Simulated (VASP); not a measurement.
# H3C2: molecular dynamics, part 3 of 4

What do the atoms of H3C2 do when heated? The start is a cell from a database of measured crystal structures.

VASP 6.6.1; PBEsol; plane waves and PAW (C, H).

So far. Step 2 (Relax the host): The run ended after 16 ionic steps, 0.090 eV below its first step, once forces and stress met EDIFFG = -0.03.

### Step 3. Molecular dynamics

System of this step: H3C2. Symmetry: C2/m, No. 12, monoclinic system. Conventional cell: a = 7.161 Å, b = 6.483 Å, c = 4.088 Å, α = 90.00°, β = 101.11°, γ = 90.00°. Nearest to C lie 3 H at 1.10 to 1.11 Å and 1 C at 1.45 Å. Nearest to C lie 2 C at 1.22 to 1.45 Å. Nearest to H lie 1 C at 1.11 Å. Nearest to H lie 1 C at 1.10 Å. Farther neighbours are not listed.

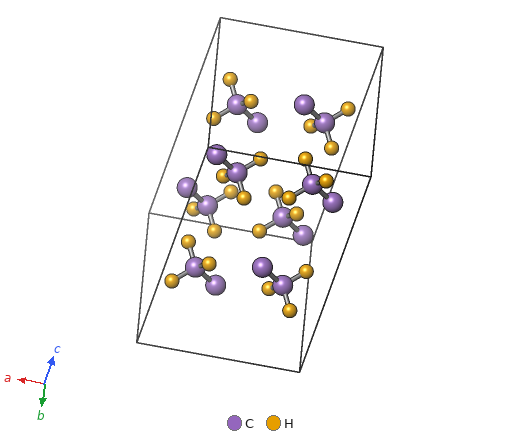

The cell of this step (carbon purple, hydrogen orange).

Few k-points, a looser threshold and, at fixed cell, a modest cutoff make many steps affordable, at some cost in the accuracy of forces and more in that of pressure. The electronic smearing is set to the highest ionic temperature of the stage, and to no less than 300 K.

File INCAR:

```
SYSTEM = H3C2
PREC = Normal
ENCUT = 340
EDIFF = 1E-04
NELM = 120
ISMEAR = -1
SIGMA = 0.0517
LREAL = Auto
ALGO = VeryFast
GGA = PS
NBANDS = 72
LWAVE = .FALSE.
LCHARG = .FALSE.
NCORE = 4
LASPH = .TRUE.
IBRION = 0
NSW = 250
POTIM = 0.5
TEBEG = 600
TEEND = 600
ISYM = 0
ISIF = 2
NELMIN = 4
MAXMIX = 40
NBLOCK = 1
RANDOM_SEED = 696076 0 0
NWRITE = 1
MDALGO = 1
ANDERSEN_PROB = 0
```

File POSCAR:

```
H3C2
1.0
   -0.7848730635      6.4825352056      4.0119545108
   -0.7848730635     -6.4825352056      4.0119545108
    7.9462612139      0.0000000000     -4.0168128724
C H
16 24
Direct
    0.7243344130      0.7243344130      0.7284983193
    0.2243344130      0.2243344130      0.7284983193
    0.2243344130      0.7243344130      0.2284983193
    0.7243344130      0.2243344130      0.2284983193
    0.2756655871      0.2756655871      0.2715016807
    0.7756655871      0.7756655871      0.2715016807
    0.7756655871      0.2756655871      0.7715016807
    0.2756655870      0.7756655870      0.7715016807
    0.9182569020      0.9182569020      0.9198858624
    0.4182569020      0.4182569020      0.9198858624
    0.4182569020      0.9182569019      0.4198858624
    0.9182569019      0.4182569020      0.4198858624
    0.0817430980      0.0817430980      0.0801141376
    0.5817430980      0.5817430980      0.0801141376
    0.5817430980      0.0817430980      0.5801141376
    0.0817430980      0.5817430980      0.5801141376
    0.2204098311      0.3583131820      0.3517284842
    0.7204098311      0.8583131820      0.3517284842
    0.7204098311      0.3583131820      0.8517284842
    0.2204098311      0.8583131820      0.8517284842
    0.6416868180      0.7795901689      0.6482715158
    0.1416868180      0.2795901689      0.6482715158
    0.1416868180      0.7795901689      0.1482715158
    0.6416868180      0.2795901689      0.1482715158
    0.7795901689      0.6416868180      0.6482715158
    0.2795901689      0.1416868180      0.6482715158
    0.2795901689      0.6416868180      0.1482715158
    0.7795901689      0.1416868180      0.1482715158
    0.3583131820      0.2204098311      0.3517284842
    0.8583131820      0.7204098311      0.3517284842
    0.8583131820      0.2204098311      0.8517284842
    0.3583131820      0.7204098311      0.8517284842
    0.5908678026      0.5908678026      0.7309542501
    0.0908678026      0.0908678026      0.7309542501
    0.0908678026      0.5908678026      0.2309542501
    0.5908678026      0.0908678026      0.2309542501
    0.4091321974      0.4091321974      0.2690457499
    0.9091321974      0.9091321974      0.2690457499
    0.9091321974      0.4091321974      0.7690457499
    0.4091321974      0.9091321974      0.7690457499
```

File KPOINTS:

```
Automatic mesh
0
Gamma
1 1 1
0 0 0
```

PAW data sets: C and H (PBE family, release 64).

Launch:

```sh
$ mpirun -np 4 vasp_gam
```

What it wrote:

```text
[banner, memory and clock lines left out]
running    4 mpi-ranks, on    1 nodes
 distrk:  each k-point on    4 cores,    1 groups
 distr:  one band on    4 cores,    1 groups

 POSCAR found type information on POSCAR C H
 POSCAR found :  2 types and      40 ions
 [... a notice as in an earlier step ...]

 LDA part: xc-table for (Slater+PW92), standard interpolation
 POSCAR, INCAR and KPOINTS ok, starting setup
 FFT: planning ... GRIDC
 FFT: planning ... GRID_SOFT
 FFT: planning ... GRID
 WAVECAR not read
 prediction of wavefunctions initialized - no I/O
 entering main loop
       N       E                     dE             d eps       ncg     rms          rms(c)
RMM:   1     0.906528516082E+03    0.90653E+03   -0.23000E+04    72   0.656E+02
RMM:   2     0.229228607793E+03   -0.67730E+03   -0.71300E+03    72   0.174E+02
RMM:   3     0.899555020852E+01   -0.22023E+03   -0.27540E+03    72   0.116E+02
RMM:   4    -0.158861862175E+03   -0.16786E+03   -0.12548E+03    72   0.884E+01
RMM:   5    -0.224069349171E+03   -0.65207E+02   -0.44898E+02    72   0.506E+01
RMM:   6    -0.246111262186E+03   -0.22042E+02   -0.16067E+02    72   0.325E+01
RMM:   7    -0.251472630968E+03   -0.53614E+01   -0.50100E+01    72   0.167E+01
RMM:   8    -0.253289425510E+03   -0.18168E+01   -0.16164E+01    72   0.956E+00
RMM:   9    -0.254035977605E+03   -0.74655E+00   -0.72588E+00   149   0.514E+00
RMM:  10    -0.254127310764E+03   -0.91333E-01   -0.84136E-01   153   0.220E+00
RMM:  11    -0.254141910361E+03   -0.14600E-01   -0.13559E-01   155   0.854E-01
RMM:  12    -0.254144707991E+03   -0.27976E-02   -0.27601E-02   145   0.363E-01    0.249E+01
RMM:  13    -0.234088070858E+03    0.20057E+02   -0.31965E+01   227   0.130E+01    0.129E+01
RMM:  14    -0.230696183311E+03    0.33919E+01   -0.69198E+00   192   0.605E+00    0.521E+00
RMM:  15    -0.230544681728E+03    0.15150E+00   -0.25987E-01   144   0.165E+00    0.969E-01
RMM:  16    -0.230564724491E+03   -0.20043E-01   -0.64085E-02   144   0.875E-01    0.340E-01
RMM:  17    -0.230569872701E+03   -0.51482E-02   -0.12564E-02   144   0.368E-01    0.134E-01
RMM:  18    -0.230569422671E+03    0.45003E-03   -0.19579E-03   144   0.145E-01    0.858E-02
RMM:  19    -0.230569571498E+03   -0.14883E-03   -0.61850E-04   130   0.750E-02    0.464E-02
RMM:  20    -0.230569608877E+03   -0.37378E-04   -0.15375E-04   105   0.374E-02
      1 T=   602. E= -.22753385E+03 F= -.23056961E+03 E0= -.23056961E+03  EK= 0.30358E+01 SP= 0.00E+00 SK= 0.00E+00
 bond charge predicted
       N       E                     dE             d eps       ncg     rms          rms(c)
RMM:   1    -0.230505390740E+03    0.64181E-01   -0.38591E+00   144   0.728E+00    0.607E-01
RMM:   2    -0.230517357393E+03   -0.11967E-01   -0.17099E-01   144   0.180E+00    0.386E-01
RMM:   3    -0.230518112716E+03   -0.75532E-03   -0.23907E-02   144   0.614E-01    0.190E-01
RMM:   4    -0.230518080359E+03    0.32357E-04   -0.36897E-03   144   0.225E-01    0.620E-02
RMM:   5    -0.230518187029E+03   -0.10667E-03   -0.12643E-03   146   0.118E-01    0.335E-02
RMM:   6    -0.230518178201E+03    0.88280E-05   -0.20963E-04   108   0.505E-02
      2 T=   592. E= -.22753287E+03 F= -.23051818E+03 E0= -.23051818E+03  EK= 0.29853E+01 SP= 0.00E+00 SK= 0.00E+00
[... from here on, the cycles between the ionic steps are left out ...]
      5 T=   448. E= -.22752244E+03 F= -.22978161E+03 E0= -.22978161E+03  EK= 0.22592E+01 SP= 0.00E+00 SK= 0.00E+00
      9 T=   337. E= -.22752069E+03 F= -.22922168E+03 E0= -.22922168E+03  EK= 0.17010E+01 SP= 0.00E+00 SK= 0.00E+00
     13 T=   376. E= -.22752844E+03 F= -.22942615E+03 E0= -.22942615E+03  EK= 0.18977E+01 SP= 0.00E+00 SK= 0.00E+00
     17 T=   285. E= -.22752176E+03 F= -.22895964E+03 E0= -.22895964E+03  EK= 0.14379E+01 SP= 0.00E+00 SK= 0.00E+00
     21 T=   340. E= -.22752300E+03 F= -.22923666E+03 E0= -.22923666E+03  EK= 0.17137E+01 SP= 0.00E+00 SK= 0.00E+00
     25 T=   470. E= -.22753208E+03 F= -.22989935E+03 E0= -.22989935E+03  EK= 0.23673E+01 SP= 0.00E+00 SK= 0.00E+00
     29 T=   344. E= -.22752049E+03 F= -.22925323E+03 E0= -.22925323E+03  EK= 0.17327E+01 SP= 0.00E+00 SK= 0.00E+00
     33 T=   339. E= -.22752360E+03 F= -.22923428E+03 E0= -.22923428E+03  EK= 0.17107E+01 SP= 0.00E+00 SK= 0.00E+00
     37 T=   364. E= -.22752973E+03 F= -.22936505E+03 E0= -.22936505E+03  EK= 0.18353E+01 SP= 0.00E+00 SK= 0.00E+00
     41 T=   234. E= -.22751817E+03 F= -.22869543E+03 E0= -.22869543E+03  EK= 0.11773E+01 SP= 0.00E+00 SK= 0.00E+00
     45 T=   337. E= -.22752834E+03 F= -.22922804E+03 E0= -.22922804E+03  EK= 0.16997E+01 SP= 0.00E+00 SK= 0.00E+00
     49 T=   370. E= -.22752871E+03 F= -.22939580E+03 E0= -.22939580E+03  EK= 0.18671E+01 SP= 0.00E+00 SK= 0.00E+00
     53 T=   251. E= -.22752022E+03 F= -.22878507E+03 E0= -.22878507E+03  EK= 0.12648E+01 SP= 0.00E+00 SK= 0.00E+00
     57 T=   296. E= -.22752586E+03 F= -.22901944E+03 E0= -.22901944E+03  EK= 0.14936E+01 SP= 0.00E+00 SK= 0.00E+00
     61 T=   296. E= -.22752868E+03 F= -.22902212E+03 E0= -.22902212E+03  EK= 0.14934E+01 SP= 0.00E+00 SK= 0.00E+00
     65 T=   218. E= -.22751800E+03 F= -.22861523E+03 E0= -.22861523E+03  EK= 0.10972E+01 SP= 0.00E+00 SK= 0.00E+00
     69 T=   362. E= -.22753135E+03 F= -.22935642E+03 E0= -.22935642E+03  EK= 0.18251E+01 SP= 0.00E+00 SK= 0.00E+00
     73 T=   339. E= -.22752477E+03 F= -.22923603E+03 E0= -.22923603E+03  EK= 0.17113E+01 SP= 0.00E+00 SK= 0.00E+00
     77 T=   288. E= -.22752285E+03 F= -.22897637E+03 E0= -.22897637E+03  EK= 0.14535E+01 SP= 0.00E+00 SK= 0.00E+00
     81 T=   314. E= -.22752739E+03 F= -.22911184E+03 E0= -.22911184E+03  EK= 0.15844E+01 SP= 0.00E+00 SK= 0.00E+00
     85 T=   237. E= -.22752546E+03 F= -.22871867E+03 E0= -.22871867E+03  EK= 0.11932E+01 SP= 0.00E+00 SK= 0.00E+00
     89 T=   195. E= -.22752006E+03 F= -.22850331E+03 E0= -.22850331E+03  EK= 0.98324E+00 SP= 0.00E+00 SK= 0.00E+00
     93 T=   322. E= -.22753080E+03 F= -.22915361E+03 E0= -.22915361E+03  EK= 0.16228E+01 SP= 0.00E+00 SK= 0.00E+00
     97 T=   286. E= -.22752281E+03 F= -.22896665E+03 E0= -.22896665E+03  EK= 0.14438E+01 SP= 0.00E+00 SK= 0.00E+00
    101 T=   302. E= -.22752428E+03 F= -.22904712E+03 E0= -.22904712E+03  EK= 0.15228E+01 SP= 0.00E+00 SK= 0.00E+00
    105 T=   338. E= -.22752864E+03 F= -.22923128E+03 E0= -.22923128E+03  EK= 0.17026E+01 SP= 0.00E+00 SK= 0.00E+00
    109 T=   237. E= -.22752340E+03 F= -.22872006E+03 E0= -.22872006E+03  EK= 0.11967E+01 SP= 0.00E+00 SK= 0.00E+00
    113 T=   210. E= -.22752458E+03 F= -.22858249E+03 E0= -.22858249E+03  EK= 0.10579E+01 SP= 0.00E+00 SK= 0.00E+00
    117 T=   229. E= -.22752654E+03 F= -.22868210E+03 E0= -.22868210E+03  EK= 0.11556E+01 SP= 0.00E+00 SK= 0.00E+00
    121 T=   208. E= -.22752284E+03 F= -.22857190E+03 E0= -.22857190E+03  EK= 0.10491E+01 SP= 0.00E+00 SK= 0.00E+00
    125 T=   268. E= -.22752509E+03 F= -.22887545E+03 E0= -.22887545E+03  EK= 0.13504E+01 SP= 0.00E+00 SK= 0.00E+00
    129 T=   303. E= -.22752745E+03 F= -.22905639E+03 E0= -.22905639E+03  EK= 0.15289E+01 SP= 0.00E+00 SK= 0.00E+00
    133 T=   264. E= -.22752191E+03 F= -.22885454E+03 E0= -.22885454E+03  EK= 0.13326E+01 SP= 0.00E+00 SK= 0.00E+00
    137 T=   318. E= -.22752874E+03 F= -.22913363E+03 E0= -.22913363E+03  EK= 0.16049E+01 SP= 0.00E+00 SK= 0.00E+00
    141 T=   284. E= -.22752423E+03 F= -.22895776E+03 E0= -.22895776E+03  EK= 0.14335E+01 SP= 0.00E+00 SK= 0.00E+00
    145 T=   264. E= -.22752363E+03 F= -.22885454E+03 E0= -.22885454E+03  EK= 0.13309E+01 SP= 0.00E+00 SK= 0.00E+00
    149 T=   311. E= -.22752596E+03 F= -.22909231E+03 E0= -.22909231E+03  EK= 0.15663E+01 SP= 0.00E+00 SK= 0.00E+00
    153 T=   300. E= -.22752618E+03 F= -.22903876E+03 E0= -.22903876E+03  EK= 0.15126E+01 SP= 0.00E+00 SK= 0.00E+00
    157 T=   270. E= -.22752239E+03 F= -.22888581E+03 E0= -.22888581E+03  EK= 0.13634E+01 SP= 0.00E+00 SK= 0.00E+00
    161 T=   320. E= -.22752815E+03 F= -.22914250E+03 E0= -.22914250E+03  EK= 0.16144E+01 SP= 0.00E+00 SK= 0.00E+00
    165 T=   297. E= -.22752280E+03 F= -.22902251E+03 E0= -.22902251E+03  EK= 0.14997E+01 SP= 0.00E+00 SK= 0.00E+00
    169 T=   334. E= -.22752486E+03 F= -.22920744E+03 E0= -.22920744E+03  EK= 0.16826E+01 SP= 0.00E+00 SK= 0.00E+00
    173 T=   377. E= -.22752600E+03 F= -.22942779E+03 E0= -.22942779E+03  EK= 0.19018E+01 SP= 0.00E+00 SK= 0.00E+00
    177 T=   360. E= -.22752479E+03 F= -.22934206E+03 E0= -.22934206E+03  EK= 0.18173E+01 SP= 0.00E+00 SK= 0.00E+00
    181 T=   342. E= -.22752566E+03 F= -.22925028E+03 E0= -.22925028E+03  EK= 0.17246E+01 SP= 0.00E+00 SK= 0.00E+00
    185 T=   295. E= -.22752617E+03 F= -.22901187E+03 E0= -.22901187E+03  EK= 0.14857E+01 SP= 0.00E+00 SK= 0.00E+00
    189 T=   228. E= -.22752211E+03 F= -.22867124E+03 E0= -.22867124E+03  EK= 0.11491E+01 SP= 0.00E+00 SK= 0.00E+00
    193 T=   276. E= -.22752500E+03 F= -.22891408E+03 E0= -.22891408E+03  EK= 0.13891E+01 SP= 0.00E+00 SK= 0.00E+00
    197 T=   317. E= -.22752624E+03 F= -.22912349E+03 E0= -.22912349E+03  EK= 0.15972E+01 SP= 0.00E+00 SK= 0.00E+00
    201 T=   316. E= -.22752309E+03 F= -.22911853E+03 E0= -.22911853E+03  EK= 0.15954E+01 SP= 0.00E+00 SK= 0.00E+00
    205 T=   362. E= -.22752866E+03 F= -.22935313E+03 E0= -.22935313E+03  EK= 0.18245E+01 SP= 0.00E+00 SK= 0.00E+00
    209 T=   305. E= -.22752418E+03 F= -.22906184E+03 E0= -.22906184E+03  EK= 0.15377E+01 SP= 0.00E+00 SK= 0.00E+00
    213 T=   267. E= -.22752424E+03 F= -.22887217E+03 E0= -.22887217E+03  EK= 0.13479E+01 SP= 0.00E+00 SK= 0.00E+00
    217 T=   279. E= -.22752481E+03 F= -.22892937E+03 E0= -.22892937E+03  EK= 0.14046E+01 SP= 0.00E+00 SK= 0.00E+00
    221 T=   286. E= -.22752453E+03 F= -.22896445E+03 E0= -.22896445E+03  EK= 0.14399E+01 SP= 0.00E+00 SK= 0.00E+00
    225 T=   326. E= -.22752418E+03 F= -.22916671E+03 E0= -.22916671E+03  EK= 0.16425E+01 SP= 0.00E+00 SK= 0.00E+00
    229 T=   383. E= -.22752923E+03 F= -.22946180E+03 E0= -.22946180E+03  EK= 0.19326E+01 SP= 0.00E+00 SK= 0.00E+00
    233 T=   334. E= -.22752317E+03 F= -.22920788E+03 E0= -.22920788E+03  EK= 0.16847E+01 SP= 0.00E+00 SK= 0.00E+00
    237 T=   353. E= -.22752622E+03 F= -.22930674E+03 E0= -.22930674E+03  EK= 0.17805E+01 SP= 0.00E+00 SK= 0.00E+00
    241 T=   364. E= -.22752616E+03 F= -.22936123E+03 E0= -.22936123E+03  EK= 0.18351E+01 SP= 0.00E+00 SK= 0.00E+00
    245 T=   335. E= -.22752412E+03 F= -.22921258E+03 E0= -.22921258E+03  EK= 0.16885E+01 SP= 0.00E+00 SK= 0.00E+00
    249 T=   359. E= -.22752577E+03 F= -.22933508E+03 E0= -.22933508E+03  EK= 0.18093E+01 SP= 0.00E+00 SK= 0.00E+00
Information: wavefunction orthogonal band   71  0.8759
 bond charge predicted
 prediction of wavefunctions
       N       E                     dE             d eps       ncg     rms          rms(c)
RMM:   1    -0.229403287398E+03   -0.68215E-01   -0.15329E-02   144   0.313E-01    0.262E-02
RMM:   2    -0.229403452577E+03   -0.16518E-03   -0.17391E-03   147   0.124E-01    0.791E-03
RMM:   3    -0.229403496291E+03   -0.43713E-04   -0.43055E-04   124   0.573E-02    0.705E-03
RMM:   4    -0.229403503732E+03   -0.74412E-05   -0.76128E-05   101   0.261E-02
    250 T=   372. E= -.22752738E+03 F= -.22940350E+03 E0= -.22940350E+03  EK= 0.18761E+01 SP= 0.00E+00 SK= 0.00E+00
 bond charge predicted
 prediction of wavefunctions
 wavefunctions rotated
```

The job ended after 24 min (4 MPI ranks of AMD EPYC 7R43, shared host; peak memory 0.39 GiB; 86 min of CPU time).

From OUTCAR (step 3):

```text
 Found      1 irreducible k-points:

   k-points           NKPTS =      1   k-points in BZ     NKDIM =      1   number of bands    NBANDS=     72

   dimension x,y,z NGX =    36 NGY =   36 NGZ =   40
   dimension x,y,z NGXF=    72 NGYF=   72 NGZF=   80

   ENCUT  =  340.0 eV  24.99 Ry    5.00 a.u.  11.52 11.52 13.39*2*pi/ulx,y,z

   NELECT =      88.0000    total number of electrons

 E-fermi :  -0.2524

 k-point     1 :       0.0000    0.0000    0.0000
  band No.  band energies     occupation
    ...
     40      -2.3059      2.00000
     41      -2.0368      2.00000
     42      -1.7162      2.00000
     43      -1.5862      2.00000
     44      -1.5073      2.00000
     45       2.9692      0.00000
     46       3.4312      0.00000
     47       3.9774      0.00000
     48       4.2065      0.00000
     49       4.2680      0.00000
    ...

  Total       -9.7332042     -3.9951577     -2.9818654     -0.1033371     -1.1925958     -1.4587759
  in kB      -41.8693259    -17.1859703    -12.8270906     -0.4445252     -5.1301894     -6.2752163
  external PRESSURE =     -23.9607956 kB  Pullay stress =       0.0000000 kB

  energy-cutoff  :      340.00
  volume of cell :      372.45
      direct lattice vectors                 reciprocal lattice vectors
    -0.784873063  6.482535206  4.011954511     0.069912693  0.077130318  0.138304806
    -0.784873063 -6.482535206  4.011954511     0.069912693 -0.077130318  0.138304806
     7.946261214  0.000000000 -4.016812872     0.139656267  0.000000000  0.027321457

 POSITION                                       TOTAL-FORCE (eV/Angst)
 -----------------------------------------------------------------------------------
      4.48511      0.09769      2.91262        -0.027710     -0.588167      0.909882
      5.42422     -0.02080     -1.17329         0.223612     -2.543325      0.149034
      1.35332     -3.17997      2.53982        -0.550230      0.171926      0.742282
      1.23166      3.20346      2.99584         0.907421     -0.124189      2.350015
      1.55633      0.05255      1.00849        -0.430849      0.164220      1.026317
      0.86202     -0.09927      5.18298         0.504527     -1.201012     -0.991870
      5.26308      3.39195      1.06127         0.478862      0.179169     -0.667563
      5.45243     -3.28170      1.27913        -0.893520      0.905586     -0.683892
      5.62843      0.10126      3.76594         1.309459      0.237898     -0.277913
      6.55259     -0.09539     -0.24239         0.038519      0.339308     -0.251177
      2.28576     -3.36160      3.61904         1.927549     -0.403515      1.039891
      2.47375      3.29147      3.76740         0.022156     -0.026640     -0.046779
      0.36430      0.03828      0.26321        -1.458851      0.200175     -0.812271
     -0.33553     -0.08919      4.39722        -0.953538     -0.064358     -0.250391
      4.06428      3.13612      0.35101        -2.625392     -0.257718     -1.593318
      4.29041     -3.23187      0.41227        -0.318318      0.517703     -0.164976
      2.23956     -0.72950      0.75215         0.895086     -0.954448     -0.144273
      1.38474     -1.08452      5.15293        -0.360852     -0.185840      0.250357
      5.97493      2.56232      1.01610         0.295724     -0.436374      0.306188
      5.15593     -3.98554      2.04014         0.436067     -0.791003      0.852224
      3.64148     -0.12893      3.56476        -1.052482      0.187112      0.166500
      4.72305     -0.95671     -1.06140         0.629597      1.441809      0.143351
      0.43823     -3.80661      2.56473         0.157019     -0.376303     -0.064163
      0.76817      2.26267      3.29741        -0.668798     -0.332116      0.077505
      4.31510      1.02527      2.37286        -0.125946      0.317290     -0.428065
      4.86182      0.90394     -1.15884        -0.496746      0.549270      0.239649
      0.95554     -2.17634      2.73829        -0.252827      0.525643     -0.539683
      0.56893      4.04605      3.22520        -0.339474      0.226577     -0.274922
      2.05648      0.99865      0.94612         0.765574      1.050491     -0.258671
      1.63842      0.50736      4.74357         0.598753      1.017075     -0.357305
      5.70924      4.20208      0.47304         0.643168      0.390397      0.081677
      6.29800     -3.61126      0.66916         0.641491     -0.206682      0.221343
      4.55390     -0.79739      2.29999        -0.062956     -0.231329     -0.963036
      5.83450     -0.18060     -2.19450         0.069633      0.292034     -0.106379
      1.87153     -3.23422      1.56358        -0.093137      0.049881     -0.041661
      1.48516      3.09954      1.98337         0.215267      0.155873     -2.243867
      1.24933     -0.01905      2.05836         0.198445     -0.339603      0.682353
      0.73932      0.19218      6.20145        -0.281326      0.373846      1.295717
      5.10843      3.77390      2.05911        -0.040923      0.064116      0.913662
      5.66661     -2.29863      1.77119         0.075743     -0.300500     -0.286521
 -----------------------------------------------------------------------------------
    total drift:                               -0.000205     -0.005725     -0.000748

  FREE ENERGIE OF THE ION-ELECTRON SYSTEM (eV)
  ---------------------------------------------------
  free  energy   TOTEN  =      -229.4035037318 eV

  energy  without entropy=     -229.4035037317  energy(sigma->0) =     -229.40350373

[... 3 further parts left out ...]
```

(Continued in part 4 of 4.)

[Lines on the potential files, build, host, timing and source positions are cut from VASP's logs without a mark.]

[Logs are printed without paths, hosts, clocks, repeated set-up lines and the standing remarks that a program may print on its own settings, such as how far it seeks lower states.]

[Hosts, paths, dates, database ids (printed as entryN), source tags and the programs' standing remarks are cut or masked in the printed files.]

[Runs that stopped without an error message from VASP are left out.]
